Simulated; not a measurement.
# CH2N (doublet): SPW92, PBE, r2SCAN, PBE0, B3LYP, r2SCAN0 over a scan of the distance H1–H2 along a hydrogen transfer, cc-pVTZ

How well do these functionals follow the top wave-function level for CH2N (doublet) over a scan of the distance H1–H2 along a hydrogen transfer?

Program: an electronic-structure code, Gaussian basis. Level of theory: cc-pVTZ, all electrons in the functionals. These are calculated values, not measurements.

Plan: SPW92, PBE, r2SCAN, PBE0, B3LYP, r2SCAN0, at 0.745 Å; 0.818 Å; 0.965 Å; 1.112 Å; 1.259 Å.

### 1 The system

The geometry derives from fragments relaxed apart (PBE0/def2-TZVP) and kept rigid, so it is no stationary point. A hydrogen atom is moved between rigid fragments.

4 atoms, charge 0, spin multiplicity 2.

Atoms are counted from 1 here; the program's logs count them from 0.

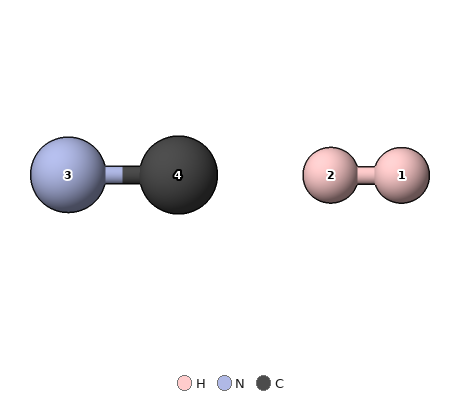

The structure; hydrogen pink, nitrogen light blue, carbon dark grey; atoms are numbered from 1 in the order of the file.

Coordinates:

```xyz
4
charge 0, multiplicity 2
H     0.0000    0.0000   -1.6508
H     0.0000    0.0000   -0.9058
N     0.0000    0.0000    1.8583
C     0.0000    0.0000    0.6982
```

No dispersion term is added. B3LYP takes the VWN-RPA correlation.

The geometry shown and the zero of energy belong to the point 0.745 Å. The yardstick, UCCSD(T), and other wave-function levels (R restricted, U unrestricted, valence and pair active spaces) come from earlier runs.

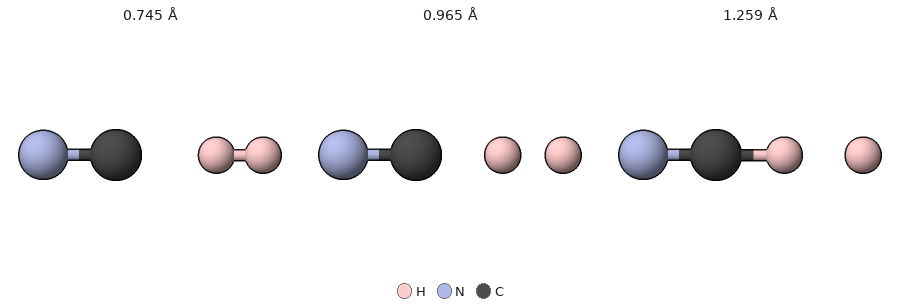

Three points of the scan; sticks are drawn by distance.

### 2 SPW92, 0.745 Å

Input file in.yaml:

```yaml
crystal:
  periodic: [false, false, false]
  atoms:
    - {symbol: H, position_ang: [0.000000, 0.000000, -1.650771]}
    - {symbol: H, position_ang: [0.000000, 0.000000, -0.905771]}
    - {symbol: N, position_ang: [0.000000, 0.000000, 1.858313]}
    - {symbol: C, position_ang: [0.000000, 0.000000, 0.698229]}
basis:
  gaussian: {orbitals: cc-pVTZ}
magnetization: {spin_polarized: true, initial_magnetization: 1}
hamiltonian: {xc: {name: SPW92}}
```

Launch:

```sh
dft run in.yaml --threads 1 --pin off --events-out ev --progress --plain --max-ram 2816MiB --backend cpu
```

Standard output (excerpt; [...] marks lines left out):

```text
Functional definition: SPW92
  name "SPW92"
  cite "Dirac, Proc. Camb. Phil. Soc. 26, 376 (1930) doi:10.1017/S0305004100016108"
  cite "Slater, Phys. Rev. 81, 385 (1951) doi:10.1103/PhysRev.81.385"
  cite "Perdew & Wang, Phys. Rev. B 45, 13244 (1992) doi:10.1103/PhysRevB.45.13244"
[...]
459 factors; their error is unknown
[...]
mean field -2533.22435660 eV, -93.0942780238 hartree, gradient 3.9e-5 eV, S^2 0.754419; 0 other end points of the search recorded, 0 dependent functions left out
reference -2533.22438134 eV, -93.0942789330 hartree; 8, 7 occupied and 80, 81 virtual orbitals, 459 factors
Total energy: -2533.22438134 eV, -93.0942789330 hartree
```

Wall time 0.46 s (1 thread of AMD EPYC 7R13, shared host).

From the report: ⟨S²⟩ of the determinant 0.754 (pure doublet: 0.75).

### 3 SPW92, 0.818 Å

Input file in.yaml:

```yaml
crystal:
  periodic: [false, false, false]
  atoms:
    - {symbol: H, position_ang: [0.000000, 0.000000, -1.669021]}
    - {symbol: H, position_ang: [0.000000, 0.000000, -0.851021]}
    - {symbol: N, position_ang: [0.000000, 0.000000, 1.840063]}
    - {symbol: C, position_ang: [0.000000, 0.000000, 0.679979]}
basis:
  gaussian: {orbitals: cc-pVTZ}
magnetization: {spin_polarized: true, initial_magnetization: 1}
hamiltonian: {xc: {name: SPW92}}
```

Launched as before.

Standard output (excerpt; [...] marks lines left out):

```text
Functional definition: SPW92
  name "SPW92"
  cite "Dirac, Proc. Camb. Phil. Soc. 26, 376 (1930) doi:10.1017/S0305004100016108"
  cite "Slater, Phys. Rev. 81, 385 (1951) doi:10.1103/PhysRev.81.385"
  cite "Perdew & Wang, Phys. Rev. B 45, 13244 (1992) doi:10.1103/PhysRevB.45.13244"
[...]
459 factors; their error is unknown
[...]
mean field -2533.38999399 eV, -93.1003650859 hartree, gradient 8.0e-5 eV, S^2 0.754297; 0 other end points of the search recorded, 0 dependent functions left out
reference -2533.39001906 eV, -93.1003660072 hartree; 8, 7 occupied and 80, 81 virtual orbitals, 459 factors
Total energy: -2533.39001906 eV, -93.1003660072 hartree
```

Run time: 0.4 s. Hardware: 1 thread of AMD EPYC 7R13, shared host.

From the report: ⟨S²⟩ of the determinant 0.754 (pure doublet: 0.75).

From 0.745 Å: -0.166 eV.

### 4 SPW92, 0.965 Å

Input file in.yaml:

```yaml
crystal:
  periodic: [false, false, false]
  atoms:
    - {symbol: H, position_ang: [0.000000, 0.000000, -1.705771]}
    - {symbol: H, position_ang: [0.000000, 0.000000, -0.740771]}
    - {symbol: N, position_ang: [0.000000, 0.000000, 1.803313]}
    - {symbol: C, position_ang: [0.000000, 0.000000, 0.643229]}
basis:
  gaussian: {orbitals: cc-pVTZ}
magnetization: {spin_polarized: true, initial_magnetization: 1}
hamiltonian: {xc: {name: SPW92}}
```

Launched as before.

Standard output (excerpt; [...] marks lines left out):

```text
Functional definition: SPW92
  name "SPW92"
  cite "Dirac, Proc. Camb. Phil. Soc. 26, 376 (1930) doi:10.1017/S0305004100016108"
  cite "Slater, Phys. Rev. 81, 385 (1951) doi:10.1103/PhysRev.81.385"
  cite "Perdew & Wang, Phys. Rev. B 45, 13244 (1992) doi:10.1103/PhysRevB.45.13244"
[...]
459 factors; their error is unknown
[...]
mean field -2533.59617737 eV, -93.1079421851 hartree, gradient 3.9e-5 eV, S^2 0.753600; 0 other end points of the search recorded, 0 dependent functions left out
reference -2533.59620188 eV, -93.1079430860 hartree; 8, 7 occupied and 80, 81 virtual orbitals, 459 factors
Total energy: -2533.59620188 eV, -93.1079430860 hartree
```

It took 0.46 s on 1 thread of AMD EPYC 7R13, shared host.

From the report: ⟨S²⟩ of the determinant 0.754 (pure doublet: 0.75).

From 0.745 Å: -0.372 eV.

### 5 SPW92, 1.112 Å

Input file in.yaml:

```yaml
crystal:
  periodic: [false, false, false]
  atoms:
    - {symbol: H, position_ang: [0.000000, 0.000000, -1.742521]}
    - {symbol: H, position_ang: [0.000000, 0.000000, -0.630521]}
    - {symbol: N, position_ang: [0.000000, 0.000000, 1.766563]}
    - {symbol: C, position_ang: [0.000000, 0.000000, 0.606479]}
basis:
  gaussian: {orbitals: cc-pVTZ}
magnetization: {spin_polarized: true, initial_magnetization: 1}
hamiltonian: {xc: {name: SPW92}}
```

Launched as before.

Standard output (excerpt; [...] marks lines left out):

```text
Functional definition: SPW92
  name "SPW92"
  cite "Dirac, Proc. Camb. Phil. Soc. 26, 376 (1930) doi:10.1017/S0305004100016108"
  cite "Slater, Phys. Rev. 81, 385 (1951) doi:10.1103/PhysRev.81.385"
  cite "Perdew & Wang, Phys. Rev. B 45, 13244 (1992) doi:10.1103/PhysRevB.45.13244"
[...]
459 factors; their error is unknown
[...]
mean field -2533.83839713 eV, -93.1168435972 hartree, gradient 1.1e-5 eV, S^2 0.752073; 0 other end points of the search recorded, 0 dependent functions left out
reference -2533.83842062 eV, -93.1168444605 hartree; 8, 7 occupied and 80, 81 virtual orbitals, 459 factors
Total energy: -2533.83842062 eV, -93.1168444605 hartree
```

Run time: 0.45 s. Hardware: 1 thread of AMD EPYC 7R13, shared host.

From the report: ⟨S²⟩ of the determinant 0.752 (pure doublet: 0.75).

From 0.745 Å: -0.614 eV.

### 6 SPW92, 1.259 Å

Input file in.yaml:

```yaml
crystal:
  periodic: [false, false, false]
  atoms:
    - {symbol: H, position_ang: [0.000000, 0.000000, -1.779271]}
    - {symbol: H, position_ang: [0.000000, 0.000000, -0.520271]}
    - {symbol: N, position_ang: [0.000000, 0.000000, 1.729813]}
    - {symbol: C, position_ang: [0.000000, 0.000000, 0.569729]}
basis:
  gaussian: {orbitals: cc-pVTZ}
magnetization: {spin_polarized: true, initial_magnetization: 1}
hamiltonian: {xc: {name: SPW92}}
```

Same command.

Standard output (excerpt; [...] marks lines left out):

```text
Functional definition: SPW92
  name "SPW92"
  cite "Dirac, Proc. Camb. Phil. Soc. 26, 376 (1930) doi:10.1017/S0305004100016108"
  cite "Slater, Phys. Rev. 81, 385 (1951) doi:10.1103/PhysRev.81.385"
  cite "Perdew & Wang, Phys. Rev. B 45, 13244 (1992) doi:10.1103/PhysRevB.45.13244"
[...]
459 factors; their error is unknown
[...]
mean field -2533.97348475 eV, -93.1218079757 hartree, gradient 1.1e-5 eV, S^2 0.750906; 0 other end points of the search recorded, 0 dependent functions left out
reference -2533.97350773 eV, -93.1218088200 hartree; 8, 7 occupied and 80, 81 virtual orbitals, 459 factors
Total energy: -2533.97350773 eV, -93.1218088200 hartree
```

Wall time 0.45 s (1 thread of AMD EPYC 7R13, shared host).

From the report: ⟨S²⟩ of the determinant 0.751 (pure doublet: 0.75).

From 0.745 Å: -0.749 eV.

### 7 PBE, 0.745 Å

Input file in.yaml:

```yaml
crystal:
  periodic: [false, false, false]
  atoms:
    - {symbol: H, position_ang: [0.000000, 0.000000, -1.650771]}
    - {symbol: H, position_ang: [0.000000, 0.000000, -0.905771]}
    - {symbol: N, position_ang: [0.000000, 0.000000, 1.858313]}
    - {symbol: C, position_ang: [0.000000, 0.000000, 0.698229]}
basis:
  gaussian: {orbitals: cc-pVTZ}
magnetization: {spin_polarized: true, initial_magnetization: 1}
hamiltonian: {xc: {name: PBE}}
output: {orbitals: {seedname: orbitals}}
```

The command is unchanged.

Standard output (excerpt; [...] marks lines left out):

```text
Functional definition: PBE
  name "PBE"
  cite "Perdew, Burke & Ernzerhof, Phys. Rev. Lett. 77, 3865 (1996) doi:10.1103/PhysRevLett.77.3865"
  parent pbe
[...]
459 factors; their error is unknown
[...]
mean field -2552.66585293 eV, -93.8087398360 hartree, gradient 6.4e-5 eV, S^2 0.756813; 0 other end points of the search recorded, 0 dependent functions left out
reference -2552.66587992 eV, -93.8087408278 hartree; 8, 7 occupied and 80, 81 virtual orbitals, 459 factors
Total energy: -2552.66587992 eV, -93.8087408278 hartree
```

Wall time 0.82 s (1 thread of AMD EPYC 7R13, shared host).

From the report: ⟨S²⟩ of the determinant 0.757 (pure doublet: 0.75).

### 8 PBE, 0.818 Å

Input file in.yaml:

```yaml
crystal:
  periodic: [false, false, false]
  atoms:
    - {symbol: H, position_ang: [0.000000, 0.000000, -1.669021]}
    - {symbol: H, position_ang: [0.000000, 0.000000, -0.851021]}
    - {symbol: N, position_ang: [0.000000, 0.000000, 1.840063]}
    - {symbol: C, position_ang: [0.000000, 0.000000, 0.679979]}
basis:
  gaussian: {orbitals: cc-pVTZ}
magnetization: {spin_polarized: true, initial_magnetization: 1}
hamiltonian: {xc: {name: PBE}}
output: {orbitals: {seedname: orbitals}}
```

Same command.

Standard output (excerpt; [...] marks lines left out):

```text
Functional definition: PBE
  name "PBE"
  cite "Perdew, Burke & Ernzerhof, Phys. Rev. Lett. 77, 3865 (1996) doi:10.1103/PhysRevLett.77.3865"
  parent pbe
[...]
459 factors; their error is unknown
[...]
mean field -2552.77757658 eV, -93.8128456046 hartree, gradient 2.2e-5 eV, S^2 0.757132; 0 other end points of the search recorded, 0 dependent functions left out
reference -2552.77760434 eV, -93.8128466245 hartree; 8, 7 occupied and 80, 81 virtual orbitals, 459 factors
Total energy: -2552.77760434 eV, -93.8128466245 hartree
```

It took 0.79 s on 1 thread of AMD EPYC 7R13, shared host.

From the report: ⟨S²⟩ of the determinant 0.757 (pure doublet: 0.75).

From 0.745 Å: -0.112 eV.

### 9 PBE, 0.965 Å

Input file in.yaml:

```yaml
crystal:
  periodic: [false, false, false]
  atoms:
    - {symbol: H, position_ang: [0.000000, 0.000000, -1.705771]}
    - {symbol: H, position_ang: [0.000000, 0.000000, -0.740771]}
    - {symbol: N, position_ang: [0.000000, 0.000000, 1.803313]}
    - {symbol: C, position_ang: [0.000000, 0.000000, 0.643229]}
basis:
  gaussian: {orbitals: cc-pVTZ}
magnetization: {spin_polarized: true, initial_magnetization: 1}
hamiltonian: {xc: {name: PBE}}
output: {orbitals: {seedname: orbitals}}
```

Same command.

Standard output (excerpt; [...] marks lines left out):

```text
Functional definition: PBE
  name "PBE"
  cite "Perdew, Burke & Ernzerhof, Phys. Rev. Lett. 77, 3865 (1996) doi:10.1103/PhysRevLett.77.3865"
  parent pbe
[...]
459 factors; their error is unknown
[...]
mean field -2552.92053408 eV, -93.8180991957 hartree, gradient 4.0e-5 eV, S^2 0.756733; 0 other end points of the search recorded, 0 dependent functions left out
reference -2552.92056219 eV, -93.8181002287 hartree; 8, 7 occupied and 80, 81 virtual orbitals, 459 factors
Total energy: -2552.92056219 eV, -93.8181002287 hartree
```

It took 0.88 s on 1 thread of AMD EPYC 7R13, shared host.

From the report: ⟨S²⟩ of the determinant 0.757 (pure doublet: 0.75).

From 0.745 Å: -0.255 eV.

### 10 PBE, 1.112 Å

Input file in.yaml:

```yaml
crystal:
  periodic: [false, false, false]
  atoms:
    - {symbol: H, position_ang: [0.000000, 0.000000, -1.742521]}
    - {symbol: H, position_ang: [0.000000, 0.000000, -0.630521]}
    - {symbol: N, position_ang: [0.000000, 0.000000, 1.766563]}
    - {symbol: C, position_ang: [0.000000, 0.000000, 0.606479]}
basis:
  gaussian: {orbitals: cc-pVTZ}
magnetization: {spin_polarized: true, initial_magnetization: 1}
hamiltonian: {xc: {name: PBE}}
output: {orbitals: {seedname: orbitals}}
```

Same command.

Standard output (excerpt; [...] marks lines left out):

```text
Functional definition: PBE
  name "PBE"
  cite "Perdew, Burke & Ernzerhof, Phys. Rev. Lett. 77, 3865 (1996) doi:10.1103/PhysRevLett.77.3865"
  parent pbe
[...]
459 factors; their error is unknown
[...]
mean field -2553.16589655 eV, -93.8271161004 hartree, gradient 6.2e-5 eV, S^2 0.753905; 0 other end points of the search recorded, 0 dependent functions left out
reference -2553.16592425 eV, -93.8271171183 hartree; 8, 7 occupied and 80, 81 virtual orbitals, 459 factors
Total energy: -2553.16592425 eV, -93.8271171183 hartree
```

It took 0.79 s on 1 thread of AMD EPYC 7R13, shared host.

From the report: ⟨S²⟩ of the determinant 0.754 (pure doublet: 0.75).

From 0.745 Å: -0.500 eV.

### 11 PBE, 1.259 Å

Input file in.yaml:

```yaml
crystal:
  periodic: [false, false, false]
  atoms:
    - {symbol: H, position_ang: [0.000000, 0.000000, -1.779271]}
    - {symbol: H, position_ang: [0.000000, 0.000000, -0.520271]}
    - {symbol: N, position_ang: [0.000000, 0.000000, 1.729813]}
    - {symbol: C, position_ang: [0.000000, 0.000000, 0.569729]}
basis:
  gaussian: {orbitals: cc-pVTZ}
magnetization: {spin_polarized: true, initial_magnetization: 1}
hamiltonian: {xc: {name: PBE}}
output: {orbitals: {seedname: orbitals}}
```

Launched as before.

Standard output (excerpt; [...] marks lines left out):

```text
Functional definition: PBE
  name "PBE"
  cite "Perdew, Burke & Ernzerhof, Phys. Rev. Lett. 77, 3865 (1996) doi:10.1103/PhysRevLett.77.3865"
  parent pbe
[...]
459 factors; their error is unknown
[...]
mean field -2553.34841650 eV, -93.8338235845 hartree, gradient 2.3e-5 eV, S^2 0.751540; 0 other end points of the search recorded, 0 dependent functions left out
reference -2553.34844389 eV, -93.8338245913 hartree; 8, 7 occupied and 80, 81 virtual orbitals, 459 factors
Total energy: -2553.34844389 eV, -93.8338245913 hartree
```

Run time: 0.84 s. Hardware: 1 thread of AMD EPYC 7R13, shared host.

From the report: ⟨S²⟩ of the determinant 0.752 (pure doublet: 0.75).

From 0.745 Å: -0.683 eV.

### 12 r2SCAN, 0.745 Å

Input file in.yaml:

```yaml
crystal:
  periodic: [false, false, false]
  atoms:
    - {symbol: H, position_ang: [0.000000, 0.000000, -1.650771]}
    - {symbol: H, position_ang: [0.000000, 0.000000, -0.905771]}
    - {symbol: N, position_ang: [0.000000, 0.000000, 1.858313]}
    - {symbol: C, position_ang: [0.000000, 0.000000, 0.698229]}
basis:
  gaussian: {orbitals: cc-pVTZ}
magnetization: {spin_polarized: true, initial_magnetization: 1}
hamiltonian: {xc: {name: r2SCAN}}
output: {forces: true}
```

The command is unchanged.

Standard output:

```text
Functional definition: r2SCAN
  name "r2SCAN"
  cite "Furness, Kaplan, Ning, Perdew & Sun, J. Phys. Chem. Lett. 11, 8208 (2020) doi:10.1021/acs.jpclett.0c02405"
  cite "Furness, Kaplan, Ning, Perdew & Sun, J. Phys. Chem. Lett. 11, 9248 (2020) doi:10.1021/acs.jpclett.0c03077"
  parent r2scan
  parameter k0 = 0.174
  parameter k1 = 0.065
  parameter a1 = 4.9479
  exchange = r2scan_x(k0 = k0, k1 = k1, a1 = a1)
  correlation = r2scan_c
459 factors; their error is unknown
mean field evaluation 1: about -2550.0965 eV, gradient 3.2e1 eV
mean field evaluation 2: about -2517.4998 eV, gradient 8.1e1 eV
mean field evaluation 4: about -2554.1091 eV, gradient 4.8e0 eV
mean field evaluation 8: about -2554.2668 eV, gradient 1.1e-1 eV
mean field evaluation 16: about -2554.2619 eV, gradient 1.7e-4 eV
mean field -2554.26185482 eV, -93.8673918239 hartree, gradient 3.0e-5 eV, S^2 0.768104; 0 other end points of the search recorded, 0 dependent functions left out
the calculation of the forces begins
reference -2554.26186308 eV, -93.8673921274 hartree; 8, 7 occupied and 80, 81 virtual orbitals, 459 factors
Total energy: -2554.26186308 eV, -93.8673921274 hartree
Atom 0 at     0.000000     0.000000    -1.650771 Å, force     0.000000    -0.000000    -1.850758 eV/Å
Atom 1 at     0.000000     0.000000    -0.905771 Å, force    -0.000000     0.000000     1.890081 eV/Å
Atom 2 at     0.000000     0.000000     1.858313 Å, force    -0.000000    -0.000000     0.288222 eV/Å
Atom 3 at     0.000000     0.000000     0.698229 Å, force     0.000000     0.000000    -0.327544 eV/Å
Dipole moment:     0.000000    -0.000000    -0.560801 e Å
```

Wall time 1.8 s (1 thread of AMD EPYC 7R13, shared host).

From the report: ⟨S²⟩ of the determinant 0.768 (pure doublet: 0.75).

### 13 r2SCAN, 0.818 Å

Input file in.yaml:

```yaml
crystal:
  periodic: [false, false, false]
  atoms:
    - {symbol: H, position_ang: [0.000000, 0.000000, -1.669021]}
    - {symbol: H, position_ang: [0.000000, 0.000000, -0.851021]}
    - {symbol: N, position_ang: [0.000000, 0.000000, 1.840063]}
    - {symbol: C, position_ang: [0.000000, 0.000000, 0.679979]}
basis:
  gaussian: {orbitals: cc-pVTZ}
magnetization: {spin_polarized: true, initial_magnetization: 1}
hamiltonian: {xc: {name: r2SCAN}}
output: {forces: true}
```

Same command.

Standard output:

```text
Functional definition: r2SCAN
  name "r2SCAN"
  cite "Furness, Kaplan, Ning, Perdew & Sun, J. Phys. Chem. Lett. 11, 8208 (2020) doi:10.1021/acs.jpclett.0c02405"
  cite "Furness, Kaplan, Ning, Perdew & Sun, J. Phys. Chem. Lett. 11, 9248 (2020) doi:10.1021/acs.jpclett.0c03077"
  parent r2scan
  parameter k0 = 0.174
  parameter k1 = 0.065
  parameter a1 = 4.9479
  exchange = r2scan_x(k0 = k0, k1 = k1, a1 = a1)
  correlation = r2scan_c
459 factors; their error is unknown
mean field evaluation 1: about -2550.0088 eV, gradient 3.3e1 eV
mean field evaluation 2: about -2516.5054 eV, gradient 8.1e1 eV
mean field evaluation 4: about -2554.1490 eV, gradient 5.3e0 eV
mean field evaluation 8: about -2554.3604 eV, gradient 1.0e-1 eV
mean field evaluation 16: about -2554.3552 eV, gradient 2.0e-4 eV
mean field -2554.35518730 eV, -93.8708217293 hartree, gradient 3.8e-5 eV, S^2 0.768077; 0 other end points of the search recorded, 0 dependent functions left out
the calculation of the forces begins
reference -2554.35519573 eV, -93.8708220391 hartree; 8, 7 occupied and 80, 81 virtual orbitals, 459 factors
Total energy: -2554.35519573 eV, -93.8708220391 hartree
Atom 0 at     0.000000     0.000000    -1.669021 Å, force     0.000000     0.000000    -0.417823 eV/Å
Atom 1 at     0.000000     0.000000    -0.851021 Å, force    -0.000000     0.000000     0.877446 eV/Å
Atom 2 at     0.000000     0.000000     1.840063 Å, force     0.000000     0.000000     0.163369 eV/Å
Atom 3 at     0.000000     0.000000     0.679979 Å, force    -0.000000    -0.000000    -0.622993 eV/Å
Dipole moment:     0.000000    -0.000000    -0.601507 e Å
```

Run time: 1.8 s. Hardware: 1 thread of AMD EPYC 7R13, shared host.

From the report: ⟨S²⟩ of the determinant 0.768 (pure doublet: 0.75).

From 0.745 Å: -0.093 eV.

### 14 r2SCAN, 0.965 Å

Input file in.yaml:

```yaml
crystal:
  periodic: [false, false, false]
  atoms:
    - {symbol: H, position_ang: [0.000000, 0.000000, -1.705771]}
    - {symbol: H, position_ang: [0.000000, 0.000000, -0.740771]}
    - {symbol: N, position_ang: [0.000000, 0.000000, 1.803313]}
    - {symbol: C, position_ang: [0.000000, 0.000000, 0.643229]}
basis:
  gaussian: {orbitals: cc-pVTZ}
magnetization: {spin_polarized: true, initial_magnetization: 1}
hamiltonian: {xc: {name: r2SCAN}}
```

Launched as before.

Standard output (excerpt; [...] marks lines left out):

```text
Functional definition: r2SCAN
  name "r2SCAN"
  cite "Furness, Kaplan, Ning, Perdew & Sun, J. Phys. Chem. Lett. 11, 8208 (2020) doi:10.1021/acs.jpclett.0c02405"
  cite "Furness, Kaplan, Ning, Perdew & Sun, J. Phys. Chem. Lett. 11, 9248 (2020) doi:10.1021/acs.jpclett.0c03077"
  parent r2scan
[...]
459 factors; their error is unknown
[...]
mean field -2554.50053228 eV, -93.8761630587 hartree, gradient 2.3e-5 eV, S^2 0.764914; 0 other end points of the search recorded, 0 dependent functions left out
reference -2554.50054079 eV, -93.8761633714 hartree; 8, 7 occupied and 80, 81 virtual orbitals, 459 factors
Total energy: -2554.50054079 eV, -93.8761633714 hartree
```

It took 1.8 s on 1 thread of AMD EPYC 7R13, shared host.

From the report: ⟨S²⟩ of the determinant 0.765 (pure doublet: 0.75).

From 0.745 Å: -0.239 eV.

### 15 r2SCAN, 1.112 Å

Input file in.yaml:

```yaml
crystal:
  periodic: [false, false, false]
  atoms:
    - {symbol: H, position_ang: [0.000000, 0.000000, -1.742521]}
    - {symbol: H, position_ang: [0.000000, 0.000000, -0.630521]}
    - {symbol: N, position_ang: [0.000000, 0.000000, 1.766563]}
    - {symbol: C, position_ang: [0.000000, 0.000000, 0.606479]}
basis:
  gaussian: {orbitals: cc-pVTZ}
magnetization: {spin_polarized: true, initial_magnetization: 1}
hamiltonian: {xc: {name: r2SCAN}}
```

Launched as before.

Standard output (excerpt; [...] marks lines left out):

```text
Functional definition: r2SCAN
  name "r2SCAN"
  cite "Furness, Kaplan, Ning, Perdew & Sun, J. Phys. Chem. Lett. 11, 8208 (2020) doi:10.1021/acs.jpclett.0c02405"
  cite "Furness, Kaplan, Ning, Perdew & Sun, J. Phys. Chem. Lett. 11, 9248 (2020) doi:10.1021/acs.jpclett.0c03077"
  parent r2scan
[...]
459 factors; their error is unknown
[...]
mean field -2554.78125522 eV, -93.8864794364 hartree, gradient 4.8e-5 eV, S^2 0.757548; 0 other end points of the search recorded, 0 dependent functions left out
reference -2554.78126377 eV, -93.8864797505 hartree; 8, 7 occupied and 80, 81 virtual orbitals, 459 factors
Total energy: -2554.78126377 eV, -93.8864797505 hartree
```

Wall time 1.6 s (1 thread of AMD EPYC 7R13, shared host).

From the report: ⟨S²⟩ of the determinant 0.758 (pure doublet: 0.75).

From 0.745 Å: -0.519 eV.

[end of part 1 of 3]
